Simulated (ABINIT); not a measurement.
# Bands of RbH along high-symmetry lines

RbH, cubic, space group Fm3̄m (No. 225), with a = 6.037 Å. The plot shows bands computed with LDA in ABINIT (a plane-wave cutoff of 844 eV). Dots are the computed points. Zero is the top of the valence band.

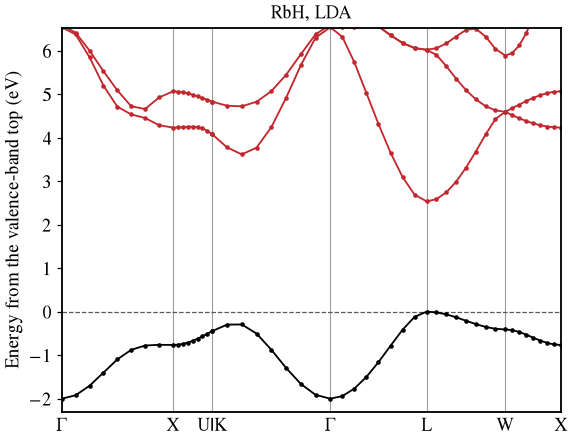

**Where on the path is the highest filled state?** At L.

**Where is the bottom of the conduction band?** At L.

**Is the gap on this path direct, and how large is it?** Direct, 2.54 eV.

Gaps from LDA tend to fall short of measured ones, often by a third or more.

Measured cost of this study's runs, whether or not they are used above (ABINIT, LDA, RbH, 2 atoms, cutoff 31 Ha), all on 1 thread of Arm Neoverse V1, shared host:

| run | k-mesh | wall time |
| --- | --- | --- |
| SCF | 6×6×6 | 15 s |
| bands | – | 28 s |

Each time is that of one step. Some steps read the files of earlier runs, which need not all be listed here.
